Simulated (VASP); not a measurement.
# AlN: accuracy against cost in the smearing and plane-wave cutoff, part 3 of 3

A convergence test on AlN: the smearing and plane-wave cutoff. The atoms are off their equilibrium sites, so that forces can be compared too. The series runs use r2SCAN. The atoms of the start are displaced at random from the sites of a F-43m cell.

VASP 6.6.1; r2SCAN; plane waves and PAW (Al, N).

So far. Step 12 (Smearing: ISMEAR = -5): Against the first of the series the energy at zero width stays within 0.01 meV an atom and the pressure within 0.01 GPa, after 12 cycles in 3.4 min. Step 14 (Plane-wave cutoff: ENCUT = 240): The series starts at -9.5686 eV an atom and -44.85 GPa, after 14 cycles in 56 s.

### Step 15. Plane-wave cutoff: ENCUT = 300

Contents of INCAR:

```
SYSTEM = AlN
PREC = Accurate
ENCUT = 300
EDIFF = 1E-06
NELM = 100
ISMEAR = -1
SIGMA = 0.05
LREAL = .FALSE.
ALGO = Normal
METAGGA = R2SCAN
LASPH = .TRUE.
NBANDS = 10
LORBIT = 11
LWAVE = .FALSE.
LCHARG = .FALSE.
KPAR = 2
ISIF = 2
```

Contents of POSCAR:

```
AlN
1.0
    0.0000000000      2.1839935596      2.1839935596
    2.1839935596      0.0000000000      2.1839935596
    2.1839935596      2.1839935596      0.0000000000
Al N
1 1
Direct
    0.0003530000     -0.0059770000      0.0112680000
    0.7477940000      0.7561980000      0.7419040000
```

Contents of KPOINTS:

```
Automatic mesh
0
Gamma
9 9 9
0 0 0
```

PAW data sets: Al and N (PBE family, release 64).

The run is started by

```bash
mpirun -np 2 vasp_std
```

Output:

```text
[... set-up lines as in an earlier step ...]
 entering main loop
       N       E                     dE             d eps       ncg     rms          rms(c)
DAV:   1    -0.930978111621E+01   -0.93098E+01   -0.30856E+03  8952   0.423E+02
DAV:   2    -0.229078532823E+02   -0.13598E+02   -0.13168E+02  8504   0.930E+01
DAV:   3    -0.231653374185E+02   -0.25748E+00   -0.25731E+00  8444   0.114E+01
DAV:   4    -0.231663455746E+02   -0.10082E-02   -0.10081E-02  8122   0.834E-01
[...]
DAV:  12    -0.190816707781E+02    0.37180E-05   -0.11550E-06  5710   0.885E-03    0.346E-03
DAV:  13    -0.190816720685E+02   -0.12904E-05   -0.55830E-07  3868   0.455E-03    0.248E-03
DAV:  14    -0.190816711236E+02    0.94488E-06   -0.17498E-08  3808   0.117E-03
   1 F= -.19081671E+02 E0= -.19081671E+02  d E =-.612909E-10
```

Elapsed: 86 s, on 2 MPI ranks of AMD EPYC 7R43, shared host; peak memory 0.21 GiB.

OUTCAR, selected parts (step 15):

```text
  Total       -2.6371236     -2.6911928     -2.6423982      0.2273025     -0.1884141     -0.4592754
  in kB     -202.7948945   -206.9528120   -203.2005080     17.4795717    -14.4890524    -35.3182969
  external PRESSURE =    -204.3160715 kB  Pullay stress =       0.0000000 kB

 POSITION                                       TOTAL-FORCE (eV/Angst)
 -----------------------------------------------------------------------------------
      2.19555      0.02538      2.17171        -0.304963     -0.744688      0.368775
      3.27185      3.25349      3.28471         0.304963      0.744688     -0.368775
 -----------------------------------------------------------------------------------
    total drift:                               -0.007798     -0.015969      0.006913

  FREE ENERGIE OF THE ION-ELECTRON SYSTEM (eV)
  ---------------------------------------------------
  free  energy   TOTEN  =       -19.0816711236 eV

  energy  without entropy=      -19.0816711235  energy(sigma->0) =      -19.08167112

[... 1 part as in an earlier step ...]

[... 2 further parts left out ...]
[key lines of the parts left out:]
E-fermi :   6.7987
```

Against the run before the energy moves by +27.73 meV an atom and the pressure by +24.42 GPa, after 14 cycles in 86 s.

### Step 16. Plane-wave cutoff: ENCUT = 360

INCAR: that of step 15 with these lines changed.

```diff
@@ -2,3 +2,3 @@
 PREC = Accurate
-ENCUT = 300
+ENCUT = 360
 EDIFF = 1E-06
```

POSCAR is that of step 15.

KPOINTS is that of step 15.

The run is started by

```bash
mpirun -np 2 vasp_std
```

Output:

```text
[... set-up lines as in an earlier step ...]
 entering main loop
       N       E                     dE             d eps       ncg     rms          rms(c)
DAV:   1    -0.577282184588E+01   -0.57728E+01   -0.33613E+03  8584   0.493E+02
DAV:   2    -0.229608314984E+02   -0.17188E+02   -0.16757E+02  8620   0.107E+02
DAV:   3    -0.233529698977E+02   -0.39214E+00   -0.39183E+00  8498   0.148E+01
DAV:   4    -0.233548051754E+02   -0.18353E-02   -0.18352E-02  8142   0.117E+00
[...]
DAV:  10    -0.191001604150E+02   -0.12596E-03   -0.51647E-04  7932   0.150E-01    0.277E-02
DAV:  11    -0.191001457236E+02    0.14691E-04   -0.70402E-05  8190   0.470E-02    0.680E-03
DAV:  12    -0.191001459858E+02   -0.26215E-06   -0.16087E-06  5630   0.104E-02
   1 F= -.19100146E+02 E0= -.19100146E+02  d E =-.771435E-10
```

Elapsed: 98 s, on 2 MPI ranks; peak memory 0.23 GiB; 3.2 min of CPU time.

From OUTCAR (step 16):

```text
  Total       -1.0752291     -1.1291995     -1.0804204      0.2180804     -0.1806231     -0.4410800
  in kB      -82.6851517    -86.8354764    -83.0843607     16.7703900    -13.8899195    -33.9190689
  external PRESSURE =     -84.2016629 kB  Pullay stress =       0.0000000 kB

 POSITION                                       TOTAL-FORCE (eV/Angst)
 -----------------------------------------------------------------------------------
      2.19555      0.02538      2.17171        -0.303793     -0.748926      0.368811
      3.27185      3.25349      3.28471         0.303793      0.748926     -0.368811
 -----------------------------------------------------------------------------------
    total drift:                                0.000064     -0.005298     -0.001122

  FREE ENERGIE OF THE ION-ELECTRON SYSTEM (eV)
  ---------------------------------------------------
  free  energy   TOTEN  =       -19.1001459858 eV

  energy  without entropy=      -19.1001459857  energy(sigma->0) =      -19.10014599

[... 1 part as in an earlier step ...]

[... 2 further parts left out ...]
[key lines of the parts left out:]
E-fermi :   6.7778
```

Against the run before the energy moves by -9.24 meV an atom and the pressure by +12.01 GPa, after 12 cycles in 98 s.

### Step 17. Plane-wave cutoff: ENCUT = 400

INCAR: that of step 16 with these lines changed.

```diff
@@ -2,3 +2,3 @@
 PREC = Accurate
-ENCUT = 360
+ENCUT = 400
 EDIFF = 1E-06
```

POSCAR is that of step 16.

KPOINTS is that of step 16.

The run is started by

```bash
mpirun -np 2 vasp_std
```

Output:

```text
[... set-up lines as in an earlier step ...]
 entering main loop
       N       E                     dE             d eps       ncg     rms          rms(c)
DAV:   1    -0.119918030299E+01   -0.11992E+01   -0.35549E+03  7950   0.543E+02
DAV:   2    -0.228523825275E+02   -0.21653E+02   -0.20896E+02  8686   0.121E+02
DAV:   3    -0.234339651957E+02   -0.58158E+00   -0.58108E+00  8488   0.189E+01
DAV:   4    -0.234369075015E+02   -0.29423E-02   -0.29422E-02  8168   0.153E+00
[...]
DAV:  10    -0.191327262018E+02   -0.13533E-03   -0.48421E-04  7854   0.152E-01    0.288E-02
DAV:  11    -0.191327129444E+02    0.13257E-04   -0.57444E-05  8194   0.440E-02    0.986E-03
DAV:  12    -0.191327130859E+02   -0.14144E-06   -0.15157E-06  6840   0.118E-02
   1 F= -.19132713E+02 E0= -.19132713E+02  d E =-.296548E-10
```

The job ended after 96 s (2 MPI ranks; peak memory 0.24 GiB).

OUTCAR, selected parts (step 17):

```text
  Total       -0.4865120     -0.5406190     -0.4917105      0.2177288     -0.1801731     -0.4409923
  in kB      -37.4127867    -41.5736222    -37.8125537     16.7433510    -13.8553162    -33.9123212
  external PRESSURE =     -38.9329875 kB  Pullay stress =       0.0000000 kB

 POSITION                                       TOTAL-FORCE (eV/Angst)
 -----------------------------------------------------------------------------------
      2.19555      0.02538      2.17171        -0.305015     -0.751568      0.370207
      3.27185      3.25349      3.28471         0.305015      0.751568     -0.370207
 -----------------------------------------------------------------------------------
    total drift:                               -0.000289     -0.005572     -0.000865

  FREE ENERGIE OF THE ION-ELECTRON SYSTEM (eV)
  ---------------------------------------------------
  free  energy   TOTEN  =       -19.1327130859 eV

  energy  without entropy=      -19.1327130858  energy(sigma->0) =      -19.13271309

[... 1 part as in an earlier step ...]

[... 2 further parts left out ...]
[key lines of the parts left out:]
E-fermi :   6.8363
```

Against the run before the energy moves by -16.28 meV an atom and the pressure by +4.53 GPa, after 12 cycles in 96 s.

### Step 18. Plane-wave cutoff: ENCUT = 460

INCAR: that of step 17 with these lines changed.

```diff
@@ -2,3 +2,3 @@
 PREC = Accurate
-ENCUT = 400
+ENCUT = 460
 EDIFF = 1E-06
```

POSCAR is that of step 17.

KPOINTS is that of step 17.

The run is started by

```bash
mpirun -np 2 vasp_std
```

Output:

```text
[... set-up lines as in an earlier step ...]
 entering main loop
       N       E                     dE             d eps       ncg     rms          rms(c)
DAV:   1     0.194666581293E+01    0.19467E+01   -0.38099E+03  7716   0.616E+02
DAV:   2    -0.227565971021E+02   -0.24703E+02   -0.23864E+02  8682   0.133E+02
DAV:   3    -0.234858929045E+02   -0.72930E+00   -0.72844E+00  8532   0.222E+01
DAV:   4    -0.234898208488E+02   -0.39279E-02   -0.39278E-02  8158   0.181E+00
[...]
DAV:  10    -0.191537141226E+02   -0.13917E-03   -0.41239E-04  7810   0.150E-01    0.271E-02
DAV:  11    -0.191537025436E+02    0.11579E-04   -0.43685E-05  8244   0.404E-02    0.111E-02
DAV:  12    -0.191537023809E+02    0.16274E-06   -0.22053E-06  7398   0.135E-02
   1 F= -.19153702E+02 E0= -.19153702E+02  d E =-.263195E-10
```

Wall time 2.5 min (2 MPI ranks); peak memory 0.29 GiB; 5 min of CPU time.

From OUTCAR (step 18):

```text
  Total       -0.0569892     -0.1105421     -0.0620641      0.2180261     -0.1803151     -0.4399236
  in kB       -4.3824723     -8.5006938     -4.7727312     16.7662180    -13.8662355    -33.8301403
  external PRESSURE =      -5.8852991 kB  Pullay stress =       0.0000000 kB

 POSITION                                       TOTAL-FORCE (eV/Angst)
 -----------------------------------------------------------------------------------
      2.19555      0.02538      2.17171        -0.302775     -0.744934      0.367923
      3.27185      3.25349      3.28471         0.302775      0.744934     -0.367923
 -----------------------------------------------------------------------------------
    total drift:                                0.006014      0.010820     -0.005550

  FREE ENERGIE OF THE ION-ELECTRON SYSTEM (eV)
  ---------------------------------------------------
  free  energy   TOTEN  =       -19.1537023809 eV

  energy  without entropy=      -19.1537023808  energy(sigma->0) =      -19.15370238

[... 1 part as in an earlier step ...]

[... 2 further parts left out ...]
[key lines of the parts left out:]
E-fermi :   6.8291
```

Against the run before the energy moves by -10.49 meV an atom and the pressure by +3.30 GPa, after 12 cycles in 2.5 min.

### Step 19. Plane-wave cutoff: ENCUT = 520

INCAR: that of step 18 with these lines changed.

```diff
@@ -2,3 +2,3 @@
 PREC = Accurate
-ENCUT = 460
+ENCUT = 520
 EDIFF = 1E-06
```

POSCAR is that of step 18.

KPOINTS is that of step 18.

The run is started by

```bash
mpirun -np 2 vasp_std
```

Output:

```text
[... set-up lines as in an earlier step ...]
 entering main loop
       N       E                     dE             d eps       ncg     rms          rms(c)
[... 12 cycles as in an earlier step ...]
   1 F= -.19156227E+02 E0= -.19156227E+02  d E =-.200093E-10
```

Elapsed: 2.6 min, on 2 MPI ranks; peak memory 0.3 GiB; 5.2 min of CPU time.

OUTCAR, selected parts (step 19):

```text
[... 6 parts as in an earlier step ...]

[... 1 further part left out ...]
[key lines of the parts left out:]
E-fermi :   6.8426
```

Against the run before the energy moves by -1.26 meV an atom and the pressure by +0.85 GPa, after 12 cycles in 2.6 min.

### Step 20. Plane-wave cutoff: ENCUT = 640

INCAR: that of step 19 with these lines changed.

```diff
@@ -2,3 +2,3 @@
 PREC = Accurate
-ENCUT = 520
+ENCUT = 640
 EDIFF = 1E-06
```

POSCAR is that of step 19.

KPOINTS is that of step 19.

The run is started by

```bash
mpirun -np 2 vasp_std
```

Output:

```text
[... set-up lines as in an earlier step ...]
 entering main loop
       N       E                     dE             d eps       ncg     rms          rms(c)
DAV:   1     0.118685446157E+02    0.11869E+02   -0.45844E+03  7340   0.829E+02
DAV:   2    -0.221987899153E+02   -0.34067E+02   -0.32626E+02  8948   0.176E+02
DAV:   3    -0.234932884520E+02   -0.12945E+01   -0.12924E+01  8704   0.340E+01
DAV:   4    -0.235008382412E+02   -0.75498E-02   -0.75492E-02  8296   0.268E+00
[...]
DAV:  10    -0.191554706021E+02   -0.14313E-03   -0.40272E-04  7804   0.165E-01    0.283E-02
DAV:  11    -0.191554580207E+02    0.12581E-04   -0.44877E-05  8352   0.437E-02    0.120E-02
DAV:  12    -0.191554572108E+02    0.80993E-06   -0.40754E-06  7626   0.178E-02
   1 F= -.19155457E+02 E0= -.19155457E+02  d E =-.140082E-10
```

Run time: 4.2 min. Hardware: 2 MPI ranks; peak memory 0.39 GiB.

OUTCAR, selected parts (step 20):

```text
  Total        0.0588218      0.0063467      0.0537522      0.2179841     -0.1805830     -0.4392630
  in kB        4.5234014      0.4880602      4.1335435     16.7629818    -13.8868354    -33.7793402
  external PRESSURE =       3.0483350 kB  Pullay stress =       0.0000000 kB

 POSITION                                       TOTAL-FORCE (eV/Angst)
 -----------------------------------------------------------------------------------
      2.19555      0.02538      2.17171        -0.304263     -0.746972      0.369370
      3.27185      3.25349      3.28471         0.304263      0.746972     -0.369370
 -----------------------------------------------------------------------------------
    total drift:                               -0.003112     -0.002407      0.003474

  FREE ENERGIE OF THE ION-ELECTRON SYSTEM (eV)
  ---------------------------------------------------
  free  energy   TOTEN  =       -19.1554572108 eV

  energy  without entropy=      -19.1554572108  energy(sigma->0) =      -19.15545721

[... 1 part as in an earlier step ...]

[... 2 further parts left out ...]
[key lines of the parts left out:]
E-fermi :   6.8614
```

Against the run before the energy moves by +0.39 meV an atom and the pressure by +0.05 GPa, after 12 cycles in 4.2 min.

### Step 21. Plane-wave cutoff: ENCUT = 800

INCAR: that of step 20 with these lines changed.

```diff
@@ -2,3 +2,3 @@
 PREC = Accurate
-ENCUT = 640
+ENCUT = 800
 EDIFF = 1E-06
```

POSCAR is that of step 20.

KPOINTS is that of step 20.

The run is started by

```bash
mpirun -np 2 vasp_std
```

Output:

```text
[... set-up lines as in an earlier step ...]
 entering main loop
       N       E                     dE             d eps       ncg     rms          rms(c)
DAV:   1     0.186962633879E+02    0.18696E+02   -0.51981E+03  7300   0.100E+03
DAV:   2    -0.217685615168E+02   -0.40465E+02   -0.38572E+02  8832   0.213E+02
DAV:   3    -0.234866932087E+02   -0.17181E+01   -0.17149E+01  9030   0.403E+01
DAV:   4    -0.234974915475E+02   -0.10798E-01   -0.10797E-01  8398   0.348E+00
[...]
DAV:  12    -0.191533294368E+02    0.10728E-05   -0.42771E-06  7668   0.193E-02    0.355E-03
DAV:  13    -0.191533307300E+02   -0.12932E-05   -0.73854E-08  4114   0.325E-03    0.163E-03
DAV:  14    -0.191533306093E+02    0.12068E-06   -0.71308E-08  3964   0.293E-03
   1 F= -.19153331E+02 E0= -.19153331E+02  d E =-.174079E-10
```

The job ended after 4.7 min (2 MPI ranks; peak memory 0.47 GiB; 9.3 min of CPU time).

Parts of OUTCAR (step 21):

```text
  Total        0.0702922      0.0178351      0.0652213      0.2183374     -0.1808803     -0.4399600
  in kB        5.4054698      1.3715215      5.0155195     16.7901531    -13.9097027    -33.8329402
  external PRESSURE =       3.9308369 kB  Pullay stress =       0.0000000 kB

 POSITION                                       TOTAL-FORCE (eV/Angst)
 -----------------------------------------------------------------------------------
      2.19555      0.02538      2.17171        -0.304308     -0.747012      0.369406
      3.27185      3.25349      3.28471         0.304308      0.747012     -0.369406
 -----------------------------------------------------------------------------------
    total drift:                               -0.003406     -0.003136      0.003802

  FREE ENERGIE OF THE ION-ELECTRON SYSTEM (eV)
  ---------------------------------------------------
  free  energy   TOTEN  =       -19.1533306093 eV

  energy  without entropy=      -19.1533306093  energy(sigma->0) =      -19.15333061

[... 1 part as in an earlier step ...]

[... 2 further parts left out ...]
[key lines of the parts left out:]
E-fermi :   6.8498
```

Against the run before the energy moves by +1.06 meV an atom and the pressure by +0.09 GPa, after 14 cycles in 4.7 min.

### Step 22. The plane-wave cutoff series as a table

This step: convergence of r2SCAN results with the cutoff; plane waves and PAW (VASP 6.6.1).

Derived from the runs above.

Differences are taken from the run with ENCUT = 800. Results of the series, by row:

```csv
setting,status,energy less the reference (meV/atom),pressure (GPa),largest force difference (meV/Å),gap (eV),SCF cycles,wall time (s)
ENCUT = 240,converged,8.102,-44.85,44.45,3.879,14,56
ENCUT = 300,converged,35.83,-20.43,2.324,3.991,14,86
ENCUT = 360,converged,26.59,-8.42,1.914,4,12,98
ENCUT = 400,converged,10.31,-3.893,4.556,3.973,12,96
ENCUT = 460,converged,-0.1859,-0.5885,2.078,3.99,12,152
ENCUT = 520,converged,-1.448,0.2579,3.07,3.992,12,156
ENCUT = 640,converged,-1.063,0.3048,0.045,3.992,12,249.1
ENCUT = 800,converged,0,0.3931,0,3.993,14,281.1
```

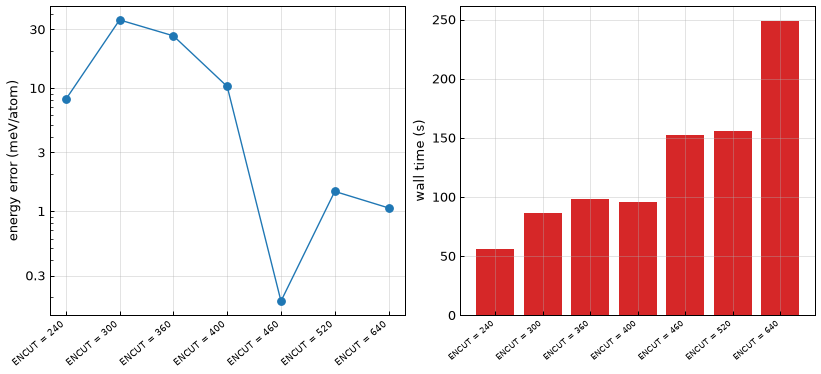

The energy error in size, against the reference run (errors under 0.01 are drawn at 0.01), and the wall time by setting.

### Step 23. Results

* spread of the pressure over the smearing: 0.0936 GPa
* spread of the energy over the smearing: 3.58 meV/atom
* plane-wave cutoff from which the energy stays within 10 meV/atom of the reference: ENCUT = 460
* plane-wave cutoff from which the energy stays within 1 meV/atom of the reference: none before the reference itself
* plane-wave cutoff from which the pressure stays within 0.2 GPa of the reference: ENCUT = 520
* spread of the pressure over the plane-wave cutoff: 45.2 GPa
* spread of the energy over the plane-wave cutoff: 37.3 meV/atom

What this shows: The usual rule keeps the entropy term T·S under 1 meV an atom, which holds up to a width of 0.2 eV for Fermi-Dirac and 0.2 eV for first-order Methfessel-Paxton. Farthest in energy from the narrowest smearing lies ISMEAR = -1, SIGMA = 0.5 (+3.6 meV an atom, +0.05 GPa, 1.0 meV/Å in forces). Methfessel-Paxton smearing is made for metals and can give negative occupations at band edges. No run before the reference (ENCUT = 800) settles within 1 meV an atom of it; the nearest step is off by -1.1 meV an atom, -0.09 GPa. The pressure holds within 0.2 GPa from ENCUT = 520 on. These cutoffs are 0.6 to 2 times the default of the data sets, about 400 eV; at the default the run is off by +10.3 meV an atom, -4.29 GPa, 4.6 meV/Å in forces, and at 1.3 times by -1.4 meV an atom, -0.14 GPa, 3.1 meV/Å in forces. Energy differences between like cells converge faster than these totals. Differences are taken from the run with ENCUT = 800, which is itself not the exact limit. The runs at ENCUT = 240; ENCUT = 300; ENCUT = 360; ENCUT = 400 are over 30 meV an atom or 2 GPa off and describe the material poorly.

[Lines on the potential files, build, host, timing and source positions are cut from VASP's logs without a mark.]

[Logs are printed without paths, hosts, clocks, repeated set-up lines and the standing remarks that a program may print on its own settings, such as how far it seeks lower states.]

[Hosts, paths, dates, database ids (printed as entryN), source tags and the programs' standing remarks are cut or masked in the printed files.]

[A measured line is paired with the nearest computed mode of its activity, which favours agreement.]

[In band tables of VASP the shares of atoms and orbitals are scaled to a sum of 1 inside the atoms' spheres.]
